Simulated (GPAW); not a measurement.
# Monolayer HfSeS: surface electronic structure, part 3 of 5

How far below the vacuum do the levels of monolayer HfSeS lie, and where along the normal do they sit? Spin–orbit coupling is left out of the bands unless a step names it.

GPAW 26.7.0; DFT, LDA, PAW datasets of GPAW, plane waves, scalar-relativistic.

So far, gap on the k-mesh (eV): step 2 (the crystal that the slab is cut from) 0.660.

## (4) Bands by layer

The main run: bands along the zone's path, the DOS and the planar potential.

run.py reads:

```python
import json
import numpy as np
from ase import Atoms
from ase.parallel import paropen
from gpaw import GPAW, PW, FermiDirac, Mixer, MixerDif, setup_paths

atoms = Atoms(['Se', 'Hf', 'S'],
              cell=[[3.702041, 0.0, 0.0], [-1.85102, 3.206061, 0.0], [0.0, 0.0, 17.972498]],
              scaled_positions=[[0.333333, 0.666667, 0.581235], [-0.0, -0.0, 0.49356], [0.666667, 0.333333, 0.418967]],
              pbc=(True, True, False))
params = dict(mode=PW(420),
              xc='LDA',
              kpts={'size': (12, 12, 1), 'gamma': True},
              occupations=FermiDirac(0.02),
              nbands=-8,
              maxiter=200,
              txt='gs.txt',
              mixer=Mixer(0.05, 8, 80),
              poissonsolver={'dipolelayer': 'xy'})
atoms.calc = calc = GPAW(**params)
atoms.get_potential_energy()
ef = calc.get_fermi_level()
nk, ns = len(calc.get_ibz_k_points()), calc.get_number_of_spins()
out = dict(free=atoms.get_potential_energy(force_consistent=True), ef=ef, nel=calc.get_number_of_electrons(), cell=atoms.cell[:], frac=atoms.get_scaled_positions(wrap=False),
           eig=[[calc.get_eigenvalues(k, s) for k in range(nk)] for s in range(ns)], forces=atoms.get_forces(apply_constraint=False))
out['v'] = calc.get_electrostatic_potential().mean(axis=(0, 1))
out['site_potential'] = calc.get_atomic_electrostatic_potentials()
dos = calc.dos(shift_fermi_level=False)
e = ef + np.arange(-30, 12, 0.05)
out['e'], out['dos'] = e - ef, dos.raw_dos(e, width=0.12)
kpts = [[0.333333, 0.333333, 0.0], [0.316667, 0.316667, 0.0], [0.3, 0.3, 0.0], [0.283333, 0.283333, 0.0], ..., [0.35, 0.3, 0.0]]  # list cut here
bands = calc.fixed_density(kpts=kpts, symmetry='off', txt='bands.txt', convergence={'bands': -2})
out['band_e'] = [[bands.get_eigenvalues(k, s) for k in range(len(kpts))] for s in range(ns)]
bands.write('bands.gpw', mode='all')
with paropen('out.json', 'w') as f:
    json.dump(out, f, default=lambda a: a.tolist())
```

Launch:

```console
> OMP_NUM_THREADS=1 mpirun -n 4 gpaw python run.py > run.log
```

Numbers of over 12 decimals in the logs are rounded to 6 here.

Log:

```text
__  _  _
 | _ |_)|_||  |
 |__||  | ||/\| - 26.7.0

units:  Angstrom and eV
cores:  4
OpenMP: True

Versions:

Paths:

Git-hashes:

OMP_NUM_THREADS: 1

Environment variables:
  GPAW_CPUPY:          False
  GPAW_DEBUG:          False
  GPAW_MPI_BACKEND:    cgpaw
  GPAW_MPI_OPTIONS:    None
  GPAW_NO_C_EXTENSION: False
  GPAW_NO_GPU_MPI:     False
  GPAW_TRACE:          False
  GPAW_USE_GPUS:       False

Input parameters:
  mode=PW(ecut=420.0),
  kpts=MonkhorstPack(size=(12, 12, 1), gamma=True),
  maxiter=200,
  mixer=Pulay(name='pulay', nmaxold=8, beta=0.05, weight=80, sigma=0.015, g_ss=None),
  nbands=-8,
  occupations=Occupations(name='fermi-dirac', width=0.02, fixmagmom=False),
  poissonsolver=PoissonSolver(dipolelayer='xy'),
  xc=XC(name='LDA')

Diagonalizing LCAO Hamiltonian
Converting LCAO to pw mode

        Se

       Hf
            S

Atoms  # Å, Bohr magnetons
|   | symbol |         x |        y |         z |    initial magnetic moments |
|---|--------|-----------|----------|-----------|-----------------------------|
| 0 |     Se | -0.000002 | 2.137375 | 10.446245 | ( 0.0000,  0.0000,  0.0000) |
| 1 |     Hf |  0.000000 | 0.000000 |  8.870506 | ( 0.0000,  0.0000,  0.0000) |
| 2 |      S |  1.851023 | 1.068686 |  7.529884 | ( 0.0000,  0.0000,  0.0000) |

Unit cell  # Å
| periodic |         x |        y |         z |   lengths |     angles |
|----------|-----------|----------|-----------|-----------|------------|
|      yes |  3.702041 | 0.000000 |  0.000000 |  3.702041 |  90.000000 |
|      yes | -1.851020 | 3.206061 |  0.000000 |  3.702040 |  90.000000 |
|       no |  0.000000 | 0.000000 | 17.972498 | 17.972498 | 119.999998 |

Number of symmetries: 1
Symmetry operations  # r_c * U_cc + t_c -> r_c
|   | kind |            matrix            |
|---|------|------------------------------|
| 0 |  E   |  1, 0, 0,  0, 1, 0,  0, 0, 1 |

BZ-sampling:
  Number of BZ points: 144
  Number of IBZ points: 74

  Monkhorst-Pack size: [12, 12, 1]
  Monkhorst-Pack shift: [0.041667, 0.041667, 0.0]

K-points  # in reciprocal-cell coordinates
|     |                                coordinates |     weight |
|-----|--------------------------------------------|------------|
|   0 | ( -0.00000000,  -0.00000000,   0.00000000) | 0.00694444 |
|   1 | ( -0.00000000,   0.08333333,   0.00000000) | 0.01388889 |
|   2 | ( -0.00000000,   0.16666667,   0.00000000) | 0.01388889 |
|   3 | ( -0.00000000,   0.25000000,   0.00000000) | 0.01388889 |
|   4 | ( -0.00000000,   0.33333333,   0.00000000) | 0.01388889 |
|   5 | ( -0.00000000,   0.41666667,   0.00000000) | 0.01388889 |
|   6 | ( -0.00000000,   0.50000000,   0.00000000) | 0.00694444 |
|   7 | (  0.08333333,  -0.41666667,   0.00000000) | 0.01388889 |
|   8 | (  0.08333333,  -0.33333333,   0.00000000) | 0.01388889 |
|   9 | (  0.08333333,  -0.25000000,   0.00000000) | 0.01388889 |
| ... |                                            |            |
|  73 | (  0.50000000,   0.50000000,   0.00000000) | 0.00694444 |

Plane wave coefficients: 4186
Cutoff: 420.0 eV

Spin-components: 1 (collinear spins)
Bands:           20
Projectors:      16
Spin-degeneracy: 2
Datatype:        complex128

  Storage: CPU
  Wave functions: 98_911_360 bytes (24_727_840 per core)
  Projectors: 138_475_904 bytes (34_618_976 per core)

Parallelization:
  kpt:    4
  domain: 1
  band:   1

Density:
  Valence electrons: 24.0
  Components: 1
  Grid points: [18 18 90]
  Charge: 0.0  # |e|

Potential:
  Grid points: [18 18 90]

species:
  Se:
    name:    Selenium
    Z:       34.0
    valence: 6
    core:    28
    charge:  0.0  # [|e|]
    file:    Se.LDA.gz
    compensation charges:
      type: gauss
      rc: 0.27  # [Å]
      lmax: 2
    cutoffs:
      filter: 1.77  # [Å]
      core: 2.67  # [Å]
    projectors
    | kind |    occ | energy [eV] | rcut [Å] |
    |------|--------|-------------|----------|
    |   4s |  2.000 |     -17.472 |    0.847 |
    |   4p |  4.000 |      -6.656 |    1.005 |
    |    s |        |       9.739 |    0.847 |
    |    p |        |      20.555 |    1.005 |
    |    d |        |       0.000 |    0.847 |

    Using partial waves for Se as LCAO basis

  Hf:
    name:    Hafnium
    Z:       72.0
    valence: 12
    core:    60
    charge:  0.0  # [|e|]
    file:    Hf.LDA.gz
    compensation charges:
      type: gauss
      rc: 0.41  # [Å]
      lmax: 2
    cutoffs:
      filter: 2.36  # [Å]
      core: 4.02  # [Å]
    projectors
    | kind |    occ | energy [eV] | rcut [Å] |
    |------|--------|-------------|----------|
    |   5s |  2.000 |     -66.988 |    1.397 |
    |   6s |  2.000 |      -5.250 |    1.397 |
    |   5p |  6.000 |     -35.740 |    1.307 |
    |   6p |  0.000 |      -1.470 |    1.307 |
    |   5d |  2.000 |      -2.880 |    1.334 |
    |    d |        |      24.331 |    1.334 |

    Using partial waves for Hf as LCAO basis

  S:
    name:    Sulfur
    Z:       16.0
    valence: 6
    core:    10
    charge:  0.0  # [|e|]
    file:    S.LDA.gz
    compensation charges:
      type: gauss
      rc: 0.24  # [Å]
      lmax: 2
    cutoffs:
      filter: 1.77  # [Å]
      core: 1.66  # [Å]
    projectors
    | kind |    occ | energy [eV] | rcut [Å] |
    |------|--------|-------------|----------|
    |   3s |  2.000 |     -17.278 |    0.974 |
    |   3p |  4.000 |      -7.106 |    0.979 |
    |    s |        |       9.933 |    0.974 |
    |    p |        |      20.105 |    0.979 |
    |    d |        |       0.000 |    0.900 |

    Using partial waves for S as LCAO basis

Reference energy: -486483.086072  # eV

eigensolver:
  PPCG
  Converge bands: occupied
  niter=2

density mixing:
  Pulay-Mixer
  Linear mixing parameters: 0.05
  Old densities: 8
  Fourier metric: weight=80, sigma=0.015

occupation numbers:
  Fermi-Dirac:
    width: 0.0200  # eV

<gpaw.new.pw.poisson.DipoleLayerPWPoissonSolver object at 0x4438c6aee0c0>
xc functional:
  name: None

Initialization done in: 1.449 s

convergence criteria:
- Maximum [total energy] change in last 3 cyles: 0.0005 eV / valence electron
- Maximum integral of absolute [dens]ity change: 0.0001 electrons / valence electron
- Maximum integral of absolute [eigenst]ate change: 4e-08 eV^2 / valence electron
maximum number of iterations: 200

SCF iterations
|iter     |     time |      energy | eigst |  dens |
|---------|----------|-------------|-------|-------|
|iter:   1|       0s |  -22.063658 | -0.12 |       |
|iter:   2|       2s |  -21.912092 | -1.69 | -1.05 |
|iter:   3|       5s |  -21.418445 | -1.42 | -1.10 |
|iter:   4|       8s |  -21.382452 | -2.42 | -1.40 |
|iter:   5|      11s |  -21.362987 | -2.63 | -1.49 |
|iter:   6|      13s |  -21.362665 | -2.88 | -1.65 |
|iter:   7|      16s |  -21.363819c| -3.09 | -1.85 |
|iter:   8|      19s |  -21.359774c| -3.19 | -2.02 |
|iter:   9|      22s |  -21.359739c| -4.62 | -2.89 |
|iter:  10|      24s |  -21.359639c| -4.94 | -2.92 |
|iter:  11|      27s |  -21.359581c| -4.98 | -3.11 |
|iter:  12|      30s |  -21.359580c| -5.62 | -3.51 |
|iter:  13|      33s |  -21.359579c| -6.10 | -3.82 |
|iter:  14|      35s |  -21.359579c| -6.71 | -4.20c|
|iter:  15|      38s |  -21.359579c| -6.95 | -4.21c|
|iter:  16|      41s |  -21.359579c| -7.47c| -4.78c|

Converged in 16 steps
SCF loop duration: 43.609 s (2.726 s/step)
Energy contributions relative to reference atoms: (reference = -486483.086072)

Energy contributions:
  Kinetic:          21.758292
  Coulomb:         -23.730610
  Zero:             -0.446298
  External:          0.000000
  Xc:              -18.940964
  Entropy:          -0.000000
  Spinorbit:         0.000000
  ----------------------------
  Free energy:     -21.359579
  Extrapolated:    -21.359579

dipole moment: (-7.228872, -11.399053, -0.006038)  # |e|*Ang

Fermi level: -1.773
Eigenvalues  # (at kpt = [-0.000, -0.000, 0.000])
| band index |      eig [eV] | occ [0-2] |
|------------|---------------|-----------|
|          0 |       -64.376 |     2.000 |
|        ... |               |           |
|          4 |       -15.492 |     2.000 |
|          5 |       -14.143 |     2.000 |
|          6 |        -6.594 |     2.000 |
|          7 |        -5.231 |     2.000 |
|          8 |        -5.231 |     2.000 |
|          9 |        -3.339 |     2.000 |
|         10 |        -2.216 |     2.000 |
|         11 |        -2.216 |     2.000 |
|         12 |        -0.718 |     0.000 |
|         13 |        -0.718 |     0.000 |
|         14 |         0.064 |     0.000 |
|         15 |         2.414 |     0.000 |
|         16 |         3.216 |     0.000 |
|         17 |         3.216 |     0.000 |
|         18 |         3.264 |     0.000 |
|         19 |         3.553 |     0.000 |

Gap: 0.847 eV
Transition (v -> c):
  (s=0, k=0, n=11, [-0.00, -0.00, 0.00]) -> (s=0, k=73, n=12, [0.50, 0.50, 0.00])
Direct/indirect transitions are different
Direct gap: 1.498 eV
Transition at: (s=0, k=0, n=11, [-0.00, -0.00, 0.00])
vacuum-level: 3.813  # V
Workfunctions: 5.632, 5.540 eV (top, bottom)

Forces  # eV/Ang
|        x |        y |        z |
|----------|----------|----------|
|  0.00001 | -0.00000 |  0.01286 |  # Se   0
|  0.00000 | -0.00001 |  0.00020 |  # Hf   1
| -0.00002 |  0.00001 | -0.01324 |  # S    2

Force computation time: 0.179  # s

timing:  # [seconds]
  Total:  71.932  # ━━━━━━━━━━━━━━━━━━━━━━━━━━━━━━━━━━━━━━━━━━━━━━━━━━━━━━━━━
  Init:    1.033  # ━
  SCF:    43.609  # ━━━━━━━━━━━━━━━━━━━━━━━━━━━━━━━━━━╸
  Forces:  0.179  #

Max RSS: 295.223  # MiB
```

Elapsed: 74 s, on 4 MPI ranks of Arm Neoverse V1, shared host; 4.9 min of CPU time.

This step gave:

```yaml
free_energy: -21.36 eV
fermi_energy: -1.773 eV
gap_on_the_k_mesh: 0.8471 eV
ionisation_potential_upper_face: 6.074 eV
upper_vacuum_level_less_the_lowest_empty_level_kohn_sham_affinity: 5.227 eV
ionisation_potential_lower_face: 5.982 eV
```

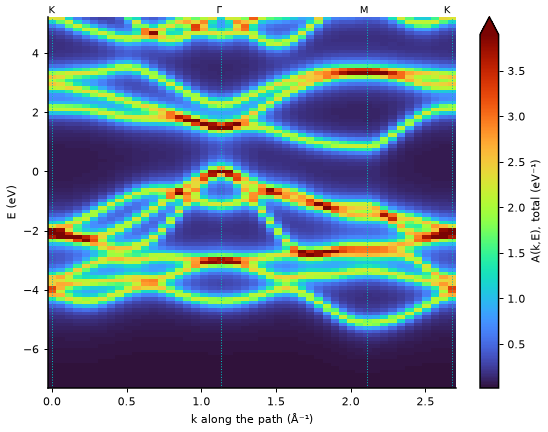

A(k,E), total over k along the path and E. Zero: valence-band maximum.

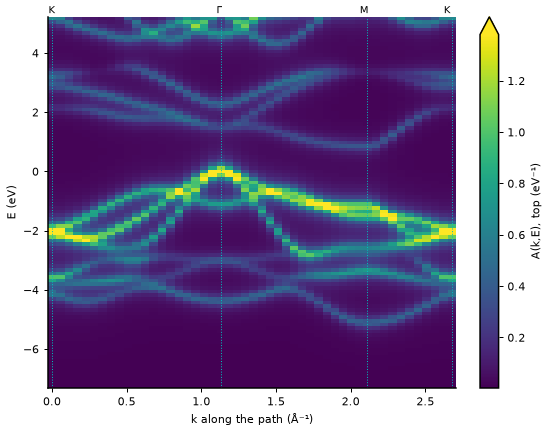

A(k,E), top over k along the path and E. Zero: valence-band maximum.

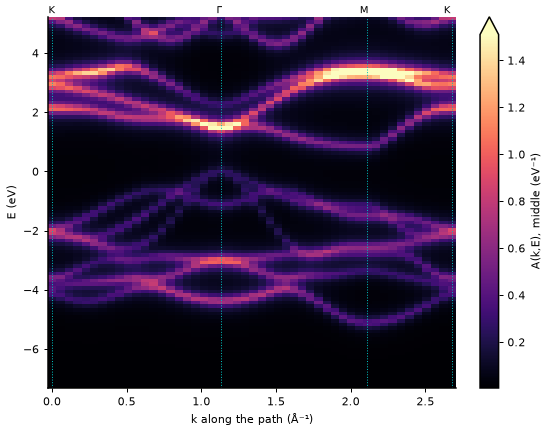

A(k,E), middle over k along the path and E. Zero: valence-band maximum.

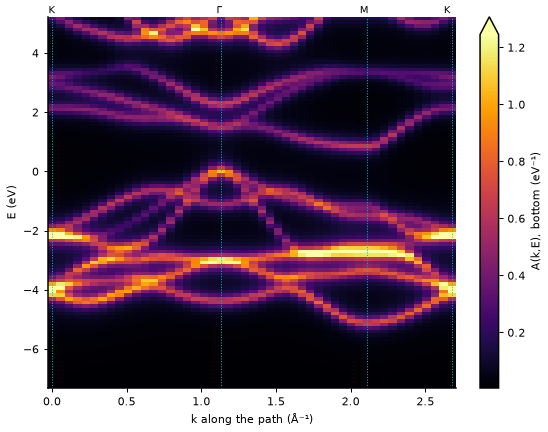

A(k,E), bottom over k along the path and E. Zero: valence-band maximum.

Peaks of A(k,E) at the labelled points: for each region the eleven nearest the zero at most, each over 6 % of that point's highest, and the highest may be left out; weight and spread sum the levels within three half widths or 0.3 eV, so near peaks share levels. Peaks of the spectral function, the first 40 of 81 rows:

```tsv
point	weight on	E (eV)	A (1/eV)	weight near the peak	rms spread of levels (eV)
K	total	-3.96	3.288	3	0.22
K	total	-3.62	2.728	2	0.163
K	total	-2.08	5.347	3	0.071
K	total	2.14	2.254	1	0
K	total	2.92	2.607	2	0.161
K	total	3.22	2.575	2	0.161
K	top	-4.14	0.574	0.236	0.039
K	top	-3.6	1.045	0.474	0.043
K	top	-2.04	2.037	1.086	0.059
K	top	2.14	0.168	0.068	0
K	top	2.92	0.402	0.34	0.16
K	top	3.22	0.471	0.34	0.16
K	middle	-4.1	0.391	0.225	0.103
K	middle	-3.94	0.401	0.463	0.232
K	middle	-3.62	0.573	0.339	0.149
K	middle	-2.02	0.92	0.528	0.08
K	middle	2.14	1.119	0.503	0
K	middle	2.92	1.139	0.855	0.161
K	middle	3.22	1.077	0.855	0.161
K	bottom	-3.96	1.615	1.059	0.138
K	bottom	-2.12	1.653	0.842	0.048
K	bottom	2.14	0.43	0.192	0
K	bottom	2.92	0.376	0.303	0.16
K	bottom	3.22	0.42	0.303	0.16
Γ	total	-4.38	2.188	1	0
Γ	total	-3.02	4.301	2	0
Γ	total	-1.12	2.246	1	0
Γ	total	0	4.35	2	0
Γ	total	1.5	4.382	2	0
Γ	total	2.28	2.316	1	0
Γ	total	4.62	2.286	1	0
Γ	top	-4.38	0.453	0.209	0
Γ	top	-3.02	0.395	0.179	0
Γ	top	-1.12	0.754	0.337	0
Γ	top	0	1.891	0.882	0
Γ	top	1.5	0.303	0.124	0
Γ	top	2.28	0.462	0.206	0
Γ	top	4.62	0.705	0.311	0
Γ	middle	-4.38	0.752	0.347	0
Γ	middle	-3.02	1.141	0.531	0
```

From the valence-band maximum. Table of planar mean, electrostatic potential by z:

```tsv
z (Å)	planar mean, electrostatic potential (eV)
0	6.03
1	5.98
2	5.98
3	5.98
4	5.98
5	5.97
6	5.66
7	-1.10
8	-7.63
9	-15.4
10	-7.27
11	-1.77
12	5.68
13	6.06
14	6.07
15	6.07
16	6.07
17	6.07
```

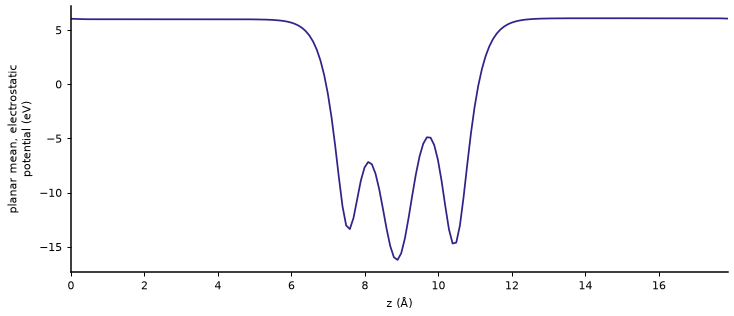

Planar mean, electrostatic potential against z.

The DOS has structure finer than the step of the table below, so its rows give means over 1 eV, whole bins alone (the curve runs from -14.5 to 5.09 eV). Peaks (eV: height): -11.9: 8.18, -3.6: 5.55, -2.9: 5.86, -1.4: 4.00, -0.7: 3.01, 3.4: 6.20, 5.0: 3.93.

The DOS by E, zero at the valence-band maximum; means over each step:

```tsv
E (eV)	DOS (states/eV/cell)
-14	3.0e-4
-13	0.627
-12	3.37
-11	0.00126
-10	0
-9	0
-8	0
-7	0
-6	0
-5	0.753
-4	2.62
-3	3.57
-2	2.30
-1	2.60
0	0.152
1	0.942
2	1.66
3	3.16
4	0.574
```

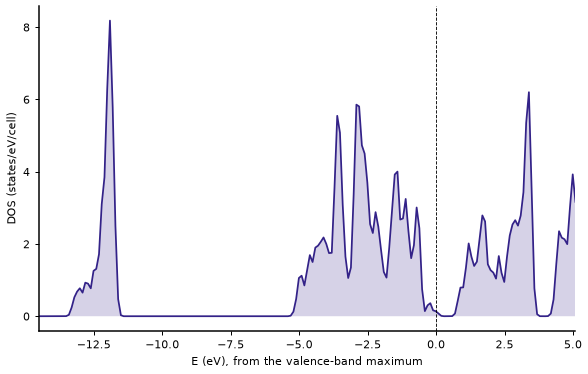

DOS, plotted against E.

Electrostatic potential energy averaged over the atom's compensation charge by atom:

```tsv
atom	electrostatic potential energy averaged over the atom's compensation charge (eV)
Se1	-183
Hf2	-96
S3	-188
```

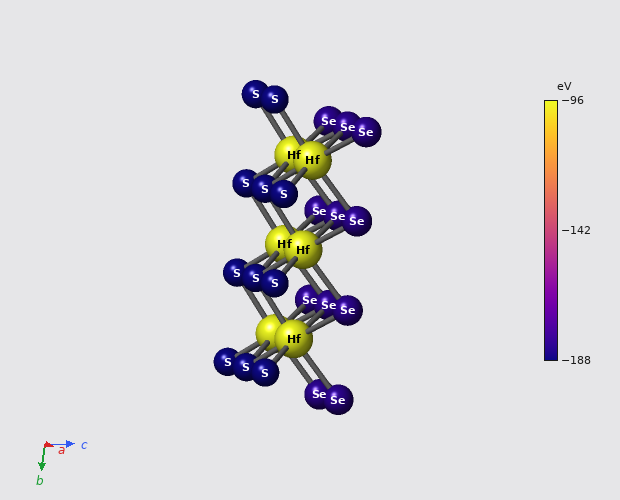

Atoms coloured by electrostatic potential energy averaged over the atom's compensation charge. 1×2×1 cells are drawn. Some periodic images of atoms are drawn too.

States with weight above 0.08 nearest the zero at K of the zone, within the window kept, -5.1 to 5.1 eV (levels that the program groups as degenerate share a row):

```tsv
E (eV)	weight, total	weight, top	weight, middle	weight, bottom
-4.14	1.00	0.23	0.12	0.39
-3.93	1.00	0.01	0.10	0.60
-3.60	1.00	0.47	0.24	0.06
-2.16	1.00	0.11	0.17	0.49
-2.08	1.00	0.47	0.04	0.31
-1.98	1.00	0.50	0.32	0.04
2.13	1.00	0.07	0.50	0.19
2.90	1.00	0.15	0.44	0.14
3.23	1.00	0.19	0.41	0.17
```

States with weight above 0.08 nearest the zero at Γ of the zone, within the window kept, -5.1 to 5.1 eV (levels that the program groups as degenerate share a row):

```tsv
E (eV)	weight, total	weight, top	weight, middle	weight, bottom
-4.38	1.00	0.21	0.35	0.32
-3.02	2.00	0.18	0.53	0.64
-1.12	1.00	0.34	0.15	0.23
0.00	2.00	0.88	0.11	0.49
1.50	2.00	0.12	0.82	0.26
2.28	1.00	0.21	0.12	0.31
4.63	1.00	0.31	0.10	0.41
```

States with weight above 0.08 nearest the zero at M of the zone, within the window kept, -5.1 to 5.1 eV (levels that the program groups as degenerate share a row):

```tsv
E (eV)	weight, total	weight, top	weight, middle	weight, bottom
-5.11	1.00	0.21	0.19	0.34
-3.37	1.00	0.35	0.12	0.33
-2.78	1.00	0.10	0.11	0.49
-2.56	1.00	0.23	0.24	0.33
-1.51	1.00	0.41	0.21	0.21
-1.18	1.00	0.49	0.13	0.17
0.85	1.00	0.17	0.23	0.30
3.36	2.00	0.04	1.32	0.14
```

The largest force component on a free atom is 0.013 eV/Å, so the atoms are at rest for these settings too.

(Part 3 of 5 ends here.)

[Logs are printed without paths, hosts, clocks, repeated set-up lines and the standing remarks that a program may print on its own settings, such as how far it seeks lower states.]

[Hosts, paths, dates, database ids (printed as entryN), source tags and the programs' standing remarks are cut or masked in the printed files.]

[Maps of the electrostatic potential energy from the unnamed code leave out the sawtooth potential of an applied field or a dipole correction, so their vacuum need not be flat; work functions include it.]
